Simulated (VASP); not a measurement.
# Er: structure and properties in VASP

Wanted: the relaxed cell of Er and its properties. The steps: magnetic order: ferromagnetic, magnetic order: antiferromagnetic within the cell, magnetic order: antiferromagnetic, q = (0, 0, 1/2), magnetic order: antiferromagnetic, q = (1/2, 1/2, 1/2), magnetic order: antiferromagnetic, q = (1/2, 1/2, 0), the orders side by side, full relaxation (r2SCAN + U), second relaxation and single point with fields (r2SCAN + U). The start is a cell from a database of measured crystal structures.

Method: r2SCAN, DFT+U (Er f 6 eV), spin-polarised from a ferromagnetic start; plane waves and PAW (Er), in the first sound run; inputs show where later runs differ, in VASP 6.6.1.

## (1) Starting point

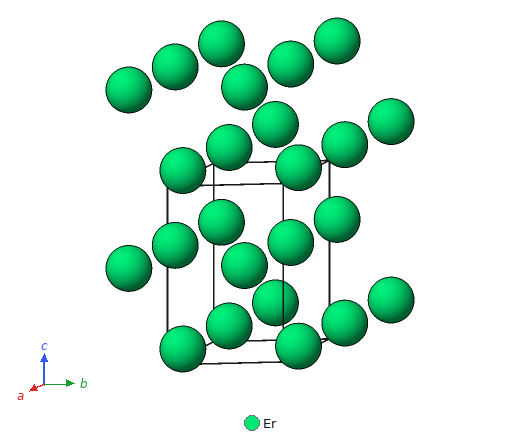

Start, viewed slightly off an axis; erbium green. 3×2×2 cells are drawn.

As a file:

```cif
data_structure
_symmetry_space_group_name_H-M 'P 1'
_symmetry_Int_Tables_number 1
_cell_length_a 3.5588
_cell_length_b 3.5588
_cell_length_c 5.5874
_cell_angle_alpha 90.000
_cell_angle_beta 90.000
_cell_angle_gamma 120.000
_cell_volume 61.28
loop_
_atom_site_label
_atom_site_type_symbol
_atom_site_fract_x
_atom_site_fract_y
_atom_site_fract_z
_atom_site_occupancy
Er1 Er 0.33333 0.66667 0.25000 1
Er2 Er 0.66667 0.33333 0.75000 1
```

## (2) Magnetic order: ferromagnetic

The properties of a magnet depend on its order, so a few collinear patterns are compared first on the cell as listed, beginning with all moments parallel. r2SCAN adds the kinetic-energy density, costs more than a GGA and is run with LASPH. A Hubbard U penalises fractional filling of the localised shell, which semilocal functionals favour.

File INCAR:

```
SYSTEM = Er
PREC = Accurate
ENCUT = 460
EDIFF = 1E-06
NELM = 150
ISMEAR = 1
SIGMA = 0.2
LREAL = .FALSE.
ALGO = Normal
METAGGA = R2SCAN
LASPH = .TRUE.
NBANDS = 33
ISPIN = 2
MAGMOM = 3 3
LDAU = .TRUE.
LDAUTYPE = 2
LDAUL = 3
LDAUU = 6
LDAUJ = 0
LDAUPRINT = 1
LMAXMIX = 6
AMIX = 0.2
BMIX = 1E-04
AMIX_MAG = 0.8
BMIX_MAG = 1E-04
LORBIT = 11
LWAVE = .FALSE.
LCHARG = .FALSE.
KPAR = 4
ISIF = 2
```

File POSCAR:

```
Er
1.0
    3.5588000000      0.0000000000      0.0000000000
   -1.7794000000      3.0820112070      0.0000000000
    0.0000000000      0.0000000000      5.5874000000
Er
2
Direct
    0.3333333333      0.6666666667      0.2500000000
    0.6666666667      0.3333333333      0.7500000000
```

File KPOINTS:

```
Automatic mesh
0
Gamma
7 7 4
0 0 0
```

Potentials, in the order of the species: Er (PBE family, release 64).

Launch:

```bash
mpirun -np 4 vasp_std
```

Then come: magnetic order: antiferromagnetic within the cell; magnetic order: antiferromagnetic, q = (0, 0, 1/2); magnetic order: antiferromagnetic, q = (1/2, 1/2, 1/2); magnetic order: antiferromagnetic, q = (1/2, 1/2, 0); the orders side by side; full relaxation (r2SCAN + U); second relaxation; single point with fields (r2SCAN + U).

**Question.** What will these runs give for the relaxed volume?

With r2SCAN + U, Er relaxes to 31.02 Å³/atom in space group P6_3/mmc. Against the listed cell the volume lies +1.2 % (a -0.2 %, c +1.5 %). Not obtained: magnetic order: antiferromagnetic, q = (0, 0, 1/2), because the run did not converge.

```
relaxed volume : 31.02 Å³/atom
```

Not obtained: magnetic order: antiferromagnetic, q = (1/2, 1/2, 1/2), because the run hit its time limit. Not obtained: magnetic order: antiferromagnetic, q = (1/2, 1/2, 0), because the run hit its time limit. Not obtained: single point with fields (r2SCAN + U), because the run did not converge. Spin-orbit coupling is left out, and with elements this heavy it would split and shift bands near the Fermi level. The k-sampling is coarse for a metal, so the Fermi level, moments, pressures and the shape of the cell carry errors. Only a few collinear orders were tried, on the cell as listed. No search among competing phases was made. All values are for a static lattice at zero temperature.

Measured cost of this study's runs, whether or not they are used above (VASP, r2SCAN+U, spin-polarised, Er, 2 atoms, cutoff 460 eV), all on 4 MPI ranks of Intel Xeon 6975P-C (Granite Rapids), shared host:

| run | k-mesh | runs | wall time |
| --- | --- | --- | --- |
| SCF | 7×7×4 | 2 | 2 to 2.7 min each |
| cell relaxation | 6×6×4 | 2 | 18 to 19 min each |

[Lines on the potential files, build, host, timing and source positions are cut from VASP's logs without a mark.]

[Logs are printed without paths, hosts, clocks, repeated set-up lines and the standing remarks that a program may print on its own settings, such as how far it seeks lower states.]

[Hosts, paths, dates, database ids (printed as entryN), source tags and the programs' standing remarks are cut or masked in the printed files.]

[A measured line is paired with the nearest computed mode of its activity, which favours agreement.]

[In band tables of VASP the shares of atoms and orbitals are scaled to a sum of 1 inside the atoms' spheres.]
